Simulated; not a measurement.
Single-point calculation of ZnPt₁₇S₃₆ (part 1 of 2)

System: ZnPt₁₇S₃₆ (defect cell, 54 atoms in the cell).
Method: DFT PBE, scalar-relativistic, plane waves, PAW, spin-polarised.

The structure derives from an entry of the Crystallography Open Database.

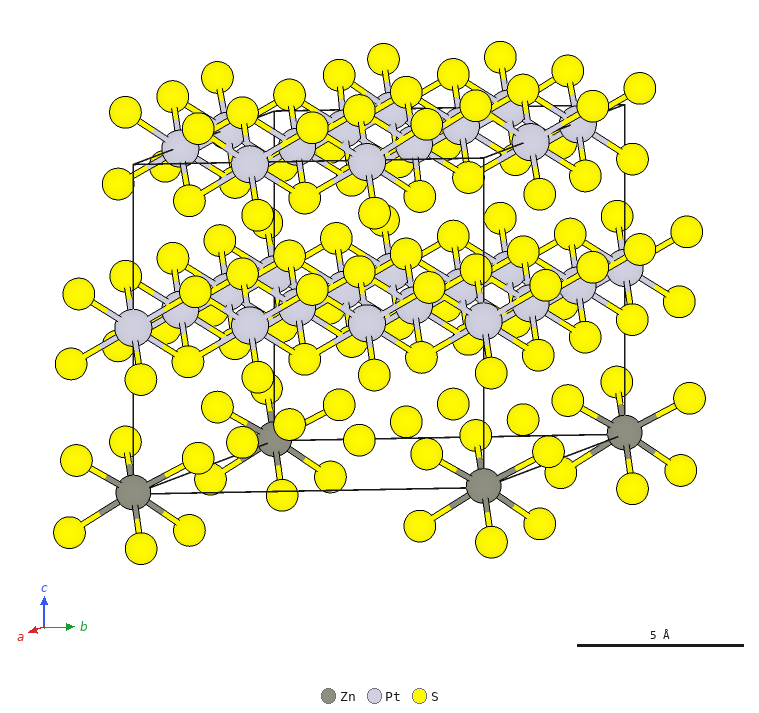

Fig. 1: The structure (ball-and-stick view of the cell of the calculation, seen slightly off an axis; bonded neighbours outside the cell are drawn too). An atom can appear more than once, as a periodic image. Near neighbours in the periodic cell (some may lie outside the picture): Zn has 6 S at 2.44 to 2.51 Å; Pt has 6 S at 2.37 to 2.40 Å; S has 2 Pt at 2.37 to 2.39 Å and 1 Zn at 2.44 to 2.51 Å; S has 3 Pt at 2.38 to 2.40 Å.

Input
```yaml
crystal:
  lattice:
    - [10.6296, 0.0, 0.0]
    - [-5.3148, 9.205504, 0.0]
    - [0.0, 0.0, 10.0776]
  atoms:
    - { symbol: Zn, position: [-0.0001786423, 4.77348e-05, 0.0049915115] }
    - { symbol: Pt, position: [-0.0001191598, 9.703e-06, 0.5044472133] }
    - { symbol: Pt, position: [-0.0003706858, 0.3328308683, -0.0059131832] }
    - { symbol: Pt, position: [0.0001478175, 0.3333975324, 0.5051327568] }
    - { symbol: Pt, position: [-0.0003751437, 0.6670763995, -0.0058993177] }
    - { symbol: Pt, position: [0.0001378969, 0.6668912395, 0.5051296132] }
    - { symbol: Pt, position: [0.3327792179, 0.0002283992, -0.0058902056] }
    - { symbol: Pt, position: [0.3329988709, -0.0002502109, 0.5051307817] }
    - { symbol: Pt, position: [0.3327790165, 0.3328279493, -0.0059144889] }
    - { symbol: Pt, position: [0.3329982176, 0.3333964472, 0.5051326247] }
    - { symbol: Pt, position: [0.3331463606, 0.6667164636, -0.0048357185] }
    - { symbol: Pt, position: [0.3332152803, 0.6666789072, 0.5060114276] }
    - { symbol: Pt, position: [0.6670307665, 0.0002287217, -0.0059020754] }
    - { symbol: Pt, position: [0.666497955, -0.0002528283, 0.5051336756] }
    - { symbol: Pt, position: [0.6664740144, 0.3333754914, -0.0068657432] }
    - { symbol: Pt, position: [0.6665459602, 0.3333488806, 0.5057411079] }
    - { symbol: Pt, position: [0.6670353787, 0.667078011, -0.0059123803] }
    - { symbol: Pt, position: [0.6664951817, 0.6668906412, 0.5051327481] }
    - { symbol: S, position: [0.1156543681, 0.231708427, 0.1230308299] }
    - { symbol: S, position: [0.1107541069, 0.221771889, 0.627309255] }
    - { symbol: S, position: [0.1109652033, 0.5556168469, 0.1182438697] }
    - { symbol: S, position: [0.1102696605, 0.5552122586, 0.627684809] }
    - { symbol: S, position: [0.1156459982, 0.8842048284, 0.1230545832] }
    - { symbol: S, position: [0.1107517288, 0.8891357761, 0.6273137403] }
    - { symbol: S, position: [0.4440436036, 0.2221679248, 0.1166276234] }
    - { symbol: S, position: [0.4442068791, 0.2221830769, 0.628006333] }
    - { symbol: S, position: [0.4442373445, 0.5556206099, 0.1182261631] }
    - { symbol: S, position: [0.4446765712, 0.5552124049, 0.627675361] }
    - { symbol: S, position: [0.4442418189, 0.8888922221, 0.1182479555] }
    - { symbol: S, position: [0.4446813824, 0.8896224784, 0.6276843185] }
    - { symbol: S, position: [0.7777011115, 0.2221611347, 0.116617794] }
    - { symbol: S, position: [0.7777148175, 0.2221819218, 0.628002691] }
    - { symbol: S, position: [0.7776851046, 0.5558076551, 0.1166220411] }
    - { symbol: S, position: [0.7777078121, 0.5556847428, 0.6280042565] }
    - { symbol: S, position: [0.7681732451, 0.8842149456, 0.1230323169] }
    - { symbol: S, position: [0.7781193132, 0.8891359489, 0.6273121454] }
    - { symbol: S, position: [0.2221945062, 0.1111733565, 0.3813730844] }
    - { symbol: S, position: [0.2280205603, 0.1141444637, 0.8692030098] }
    - { symbol: S, position: [0.2224141952, 0.4450857093, 0.3819526118] }
    - { symbol: S, position: [0.2218966323, 0.4442141811, 0.8730914137] }
    - { symbol: S, position: [0.222412728, 0.7774790141, 0.3819466868] }
    - { symbol: S, position: [0.2219016482, 0.7779657782, 0.8731174456] }
    - { symbol: S, position: [0.5553838403, 0.1110233413, 0.3821532665] }
    - { symbol: S, position: [0.5555615758, 0.1115405777, 0.8712794944] }
    - { symbol: S, position: [0.5553833718, 0.4445059122, 0.3821457204] }
    - { symbol: S, position: [0.5555633528, 0.4442910015, 0.8712614722] }
    - { symbol: S, position: [0.5548118002, 0.7774811668, 0.3819455024] }
    - { symbol: S, position: [0.5556556043, 0.7779703983, 0.8730956821] }
    - { symbol: S, position: [0.8887191842, 0.1111717207, 0.3813809732] }
    - { symbol: S, position: [0.8857034741, 0.1141590001, 0.8691923418] }
    - { symbol: S, position: [0.8888646004, 0.4445051746, 0.3821551504] }
    - { symbol: S, position: [0.8883081586, 0.4442941862, 0.8712787884] }
    - { symbol: S, position: [0.8887155166, 0.7776961142, 0.3813710701] }
    - { symbol: S, position: [0.8857172042, 0.7718356849, 0.8692028574] }
magnetization:
  spin_polarized: true
basis:
  ecutwfc: 420
  fft_grid_basis: typed
kpoints:
  mp_grid: { grid: [3, 3, 1] }
hamiltonian:
  xc: pbe
  pseudopotentials: { kind: paw }
scf:
  occupations: { method: gaussian, width: 0.05 }
  n_extra_bands: 20
output:
  forces: true
  stress: false
  eigenvalues: true
  bader: false
  write_density: false
  volumetric_format: npy
  populations: true
  band_densities:
    - { e_range: [-0.25, 0.25] }
    - { e_range: [-1.2, 0.0] }
    - { e_range: [0.0, 1.2] }
  dos:
    e_range: [-30, 8]
    de: 0.02
    method: { smearing: { sigma: 0.03, scheme: gaussian } }
    projected: { site_lists: { Pt: [Pt], S: [S], Zn: [Zn] } }
checkpoint:
  read: start.run
  write: ck
  compress: false
  write_wavefunctions: false
  write_every: 100000
```

Hardware: 8 threads of Arm Neoverse V1, 24 GiB of memory available, shared host.

Command:
```bash
dft run input.yaml --threads 8 --pin off --max-ram 16384MiB --backend cpu --events-out ev --progress --plain --runs-dir out
```

What the program printed
```
Warning: at least one further symmetry operation maps every atom of the structure, as the run holds it, onto an atom to within 3.71e-5 (fractional), and is not used: no operation is sought that the atoms, as the run holds them, miss by more than 2.00e-5, twice crystal.symmetry.tolerance (1.0e-5). The run uses 1 unitary operations. The run imposes no operation that its atoms and lattice do not hold. Figures that only the operations left out would make equal are not made equal, and some can differ by far more than the structure misses those operations by: interpolated phonon frequencies and what the tetrahedron methods give by atom among them (crystal.symmetry.tolerance lists what is known). If the more symmetric structure is meant (of a frozen-density pass: in the run whose state it reads), write the positions to more decimals or symmetrise them. If the atoms are displaced on purpose, the operation is rightly left out
Warning: checkpoint.read: spin seed differs: saved e1b580246bf7…, current fabeab18c3a5…; the loaded state replaces the seed-built initial guess (but the starting_ns of a DFT+U solve that opens without the state's occupation matrices), so the run may converge into the producing seed's basin, or, where the symmetry group that follows from this deck's starting moments and starting_ns does not hold the saved magnetisation, lose that magnetisation at its first build. Where atoms have moved since the state was saved, this difference can also decide whether moments are moved with them. A self-consistent run of this deck without the state starts from its starting moments and, under a DFT+U term, its starting_ns
scf.n_extra_bands = 20 over 267 filled bands (N_el = 534.0): the run solves 287 bands
Engine: dft, aarch64-unknown-linux-gnu
Pseudopotentials: kind: paw
Pseudopotential: Zn, paw, valence charge 12, recommended cutoff 420 eV (normal), Zn.paw
Pseudopotential: Pt, paw, valence charge 18, recommended cutoff 420 eV (normal), Pt.paw
Pseudopotential: S, paw, valence charge 6, recommended cutoff 420 eV (normal), S.paw
Functional definition: PBE
  parameter kappa = 0.804
  parameter beta = 0.06672455060314922
  exchange = pbe_x(kappa = kappa, mu = beta*pi^2/3)
  correlation = pbe_c(beta = beta)
Crystal: 54 atoms, lattice volume = 986.101 Å³
Basis set: ecut = 420 eV, 19263 PW (Γ), exchange–correlation on 144×144×144 points (8 copies of the dense FFT grid, shifted against one another)
Bands: 287, of which v1, the nominal top of the filled ones, is band 267 counted from 1 (266 counted from 0)
Symmetry: 1 space group operations
Space group: P1 (ITA 1), of the structure as read, at distance tolerance 1.0e-4 Å
k-points: 5 of 9 (time reversal used)
Non-local potential: Zn, projectors of the file, l = 0: 2, l = 1: 2, l = 2: 3, l = 3: 1
Non-local potential: Pt, projectors of the file, l = 0: 3, l = 1: 2, l = 2: 2, l = 3: 1
Non-local potential: S, projectors of the file, l = 0: 2, l = 1: 2, l = 2: 2
PAW form: soft (Blöchl's): semilocal exchange-correlation on the pseudo side does not see the compensation charge
PAW one-centre angular grid: Zn, 590 points (default); XC on 64 Gauss nodes
PAW one-centre angular grid: Pt, 590 points (default); XC on 64 Gauss nodes
PAW one-centre angular grid: S, 110 points (default); XC on 64 Gauss nodes
Initial density: read from a saved state, or passed on in memory by an earlier SCF of this step, an earlier step, the calling program or the single point that the run made first
Stability of the state it starts from, as read at its close in the collinear treatment: not read negative (Ritz values of 1 − χ₀K, real part plus size of imaginary part, from 0.98 to 1.0, by its mixing steps under no symmetry); its run was given moments
Initial wavefunctions: pseudopotential atomic-orbital guess
Functional: x = pbe(κ = 0.804, μ = 0.2195149727645171), c = pbe(β = 0.06672455060314922)
iter 1 solved again at ethr=5.38e-8 eV; its pass at ethr=3.10e-3 eV (dr2=2.87e-4 eV) is discarded
SCF iter   1: F=—  HF=-248702.013475 eV  |F-HF|=—  |Δ(HF+E_count)|=         —  Δρ=8.84e-7 (↑8.84e-7 ↓8.82e-7)  dr2=5.14e-8  dr2_m=6.46e-13  M=-0.000 μB ∫|m|=0.000 μB  β_m=0.30  ethr=5.38e-8  ⟨swp⟩=3.2  Hψ=19674  notcnv=0
eigensolver tolerance schedule: the retry pair's looser diagonalisation over-reported the residual by 5583.78 of it (diagonalisation noise at 0.11 of the residual, at the tolerance the schedule requests for it); recorded, not acted on — ethr = c·dr2/N_el stays at c = 1.0e-1
preconditioner: auto → Resta (q_TF=auto, 2.463 Å⁻¹)  ε∞=12.5  [insulator: Δε(μ)=0.091 eV  Ē_g=6.944 eV  σ=0.050 eV  W_gap=0.78  n_scr=252 (ndim 8)  ℏωp=23.6 eV  f_vac=0.013  D(μ)=7.84/eV (n_scr^D=26)  ε∞_Penn≈12.5]
spin=Collinear: Resta preconditioning applied to the charge; magnetization (m = ρ↑ − ρ↓) channel mixes plain (no charge-response kernel on spin).
SCF iter   2: F=—  HF=-248702.015205 eV  |F-HF|=—  |Δ(HF+E_count)|=   1.73e-3  Δρ=4.58e-7 (↑4.58e-7 ↓4.56e-7)  dr2=1.73e-8  dr2_m=3.12e-13  M=-0.000 μB ∫|m|=0.000 μB  β_m=0.39  ethr=9.63e-12  ⟨swp⟩=6.0  Hψ=12670  notcnv=0
SCF iter   3: F=-248702.015205 eV  HF=-248702.015205 eV  |F-HF|=6.11e-9  |Δ(HF+E_count)|=   5.82e-9  Δρ=3.06e-7 (↑3.06e-7 ↓3.06e-7)  dr2=7.14e-9  dr2_m=1.43e-13  M=-0.000 μB ∫|m|=0.000 μB  ethr=3.25e-12  ⟨swp⟩=1.0  Hψ=6368  notcnv=0
SCF 1 converged in 3 iterations: F = -248702.015205 eV  dr2 = 7.14e-9
  greatest PAW one-centre occupation: 1.000 electrons in one spin orbital (limit 2), on the Pt atom at site 14 (counted from 0), in its partial waves of l = 0
NSCF: frozen V_eff on 5 k-points
SCF converged after 3 iterations
Magnetization: -0.0000 μB (267.0000 up, 267.0000 down)
Absolute magnetization: 0.0000 μB (∫|ρ↑−ρ↓|, with the PAW one-centre terms)
Spin contamination: 0.0000 ħ² per cell (⟨S²⟩ above its minimum at these occupations)
Per-site moments (μB) at R_I (Å): [(-1.2280634022049813e-8, 1.007240371867995), (-1.2854529545041336e-8, 0.9848244522057963), (-9.666380401574213e-9, 0.9795163175360444), (-6.186553807565511e-9, 0.984380287542424), (-8.903775896014865e-9, 0.9795063912001555), (-5.899901318862804e-9, 0.9843739108213653), (-4.964591938534192e-9, 0.9795515995657799), (-2.5107323873475583e-9, 0.9843674051588773), (-8.612204910392011e-9, 0.9795267376548749), (-6.583884225147748e-9, 0.9843640172340123), (-1.5195761377255547e-8, 0.9854994591112493), (-7.548528730664464e-9, 0.9860945796287431), (-4.880446713274875e-9, 0.9795438369325595), (-3.296431822458998e-9, 0.9843832036277352), (-1.7904665779979632e-8, 0.9829419176527958), (1.2529726114690502e-8, 0.9854445830569852), (-8.399816471394978e-9, 0.9795263489758551), (-6.376919857641023e-9, 0.984372328127595), (-7.945408832522985e-8, 0.9839506151138011), (1.1729329959736499e-8, 0.9848712018180722), (6.50073355594619e-8, 0.9867004619444827), (1.6276247406770644e-8, 0.9843739108213653), (-8.921287603520047e-8, 0.9839787505047148), (1.2415432600575436e-8, 0.9848244522057963), (4.969354328058966e-9, 0.9847070447879896), (-2.0763591833860905e-8, 0.9854630134969476), (6.816003711555375e-8, 0.9866807393077326), (1.663233168569952e-8, 0.9843640172340123), (6.54883539089078e-8, 0.9866917616917589), (1.8002900871089464e-8, 0.9843674051588773), (3.860660530068516e-9, 0.9846883239038157), (-1.209642961930463e-8, 0.9854445830569852), (3.76396835785312e-9, 0.9846796051481993), (-1.4003225713240151e-8, 0.9854481114770882), (-8.968172520153183e-8, 0.9839865493769517), (1.3443774593369508e-8, 0.9848752715732272), (6.480171693377795e-9, 0.9871189720183449), (-1.5051304501048605e-7, 0.9795267376548749), (-9.988578756642475e-9, 0.9869131519642113), (1.023476450526613e-8, 0.9825174326947822), (-7.795808823543356e-9, 0.986956632607538), (8.998007988704703e-9, 0.9824956529474662), (7.716326064015636e-9, 0.9871425464632176), (5.182826096738044e-8, 0.982942931163904), (6.625766330596379e-9, 0.9871622656947054), (5.2468470404490606e-8, 0.9829530730659551), (-7.423520064610226e-9, 0.9869393292659722), (9.267311295231455e-9, 0.9825026521222434), (6.974384573802895e-9, 0.9871344750909513), (-1.2197517334184929e-7, 0.9795163175360444), (-1.0632819511096168e-9, 0.9871395542742584), (5.4413184150948886e-8, 0.9829419176527958), (9.625249930733478e-9, 0.987123083178247), (-1.1212771190863548e-7, 0.9795063912001555)]
Free energy (F): -248702.015205 eV
Harris-Foulkes:  -248702.015205 eV  (|F-HF|=6.11e-9)
Internal energy: -248702.005406 eV  (E = F + TS)
E sigma→0 (E₀):  -248702.010306 eV
Entropy (-TS):   -0.009799 eV (-0.181 meV/atom)
Fermi energy:    10.677426 eV
--- Per-component energies (eV) ---
  E_band       = -5357.887998
  E_kinetic    = 14801.919578
  E_local      = -54004.696193  (includes V_loc(G=0)·N_el)
  E_nonlocal   = 5014.468442
  E_hartree    = 21325.494005
  E_xc         = -8085.026945
  E_vxc        = -8351.545275  (∫ρ·V_xc dr)
  E_paw        = -184145.432798  (= ΣΔE_a)
  E_vpaw       = -5469.029688  (= ΣTr[D̂ρ^β])
  E_aug_tail   = 0.002924  (compensation charges beyond the density's cutoff)
  E_ewald      = -43608.734419
  E_smearing   = -0.009799  (= −TS)
  E_closure    = 0.000000  (closes the sum)
  Σ components = -248702.015205   (vs F -248702.015205, Δ=0.00e0)
```

Time and hardware: the run behind this (54 atoms in its input, 3 SCF iterations) needed 14 min (wall time) on 8 threads of Arm Neoverse V1. The machine was shared, and the program was a development build.
